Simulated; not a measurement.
# LaI₃: electron bands

A single layer of LaI₃ with a rectangular cell, 4.9 Å from its lowest to its highest nuclei, a = 9.879 Å and b = 4.306 Å in the plane. The bands below were computed with PBEsol+U and spin–orbit coupling (a plane-wave cutoff of 420 eV and 4 × 6 × 1 k-points). Zero is the top of the valence band.

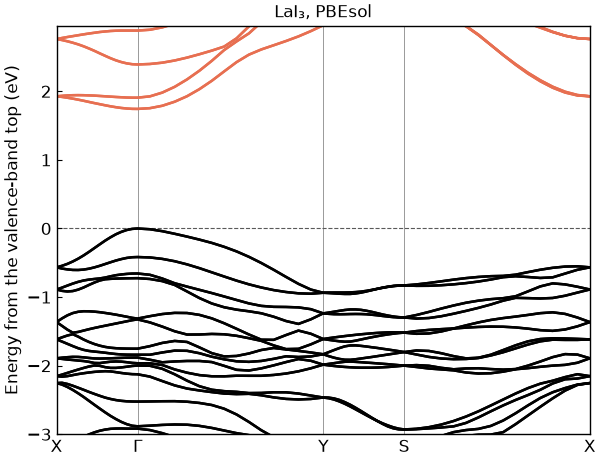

Both band edges lie at Γ on this path. The smallest gap on the path, 1.74 eV, is a vertical one to within 0.01 eV.

The run (SCF and bands, PBEsol+U, spin-orbit, LaI3, 8 atoms, k-mesh 4×6×1, cutoff 420 eV) took 15 min on 8 threads of Arm Neoverse V2, shared host.
